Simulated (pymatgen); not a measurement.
# CrNiP seen with X-rays and with neutrons

CrNiP (space group Pnma, No. 62), a = 5.833 Å, b = 3.527 Å and c = 6.826 Å (computed by DFT). Both patterns were computed from this one structure by kinematic theory, for Cu Kα₁ radiation (1.5406 Å) and neutrons of 1.494 Å (nuclear scattering alone). The axis d doesn’t depend on the wavelength, so lines of the same planes stand at the same place.

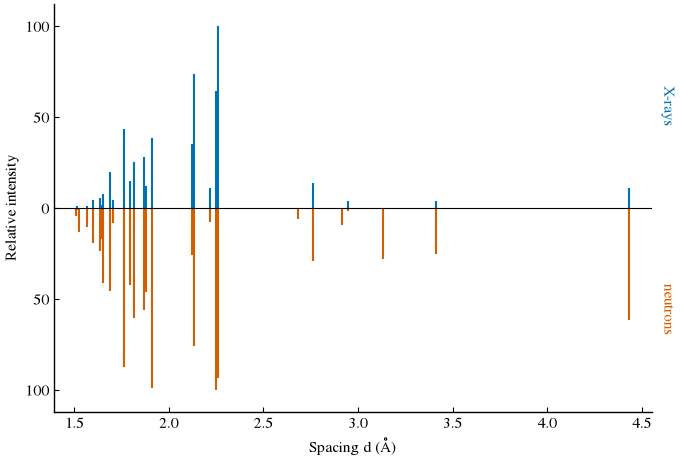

In the range that both cover, (112) (d = 2.261 Å) is the strongest line with X-rays and (210) (d = 2.247 Å) with neutrons. (013) goes from 38 % with X-rays to 99 % with neutrons. X-rays scatter from electrons, so Ni with 28 of them outweighs P with 15, and the atoms' scattering falls off towards small d. Neutrons scatter from nuclei, without such a fall-off, and with scattering lengths that have nothing to do with the number of electrons: 10.3 fm for Ni, 3.6 fm for Cr and 5.1 fm for P. The X-ray pattern was computed with B factors of 0.6 to 0.7 Å², the neutron pattern with B factors of 0.6 to 0.9 Å². Both patterns are scaled to their strongest line in the range shown, and some weak lines are left out. The run says nothing on whether this crystal structure is the stable one.

Wall times of the underlying runs (pymatgen, CrNiP), all on 1 thread of AMD EPYC 7R43 (Zen 3), shared host:

| run | wall time |
| --- | --- |
| X-ray powder pattern | 1.9 s |
| neutron powder pattern | 2.4 s |
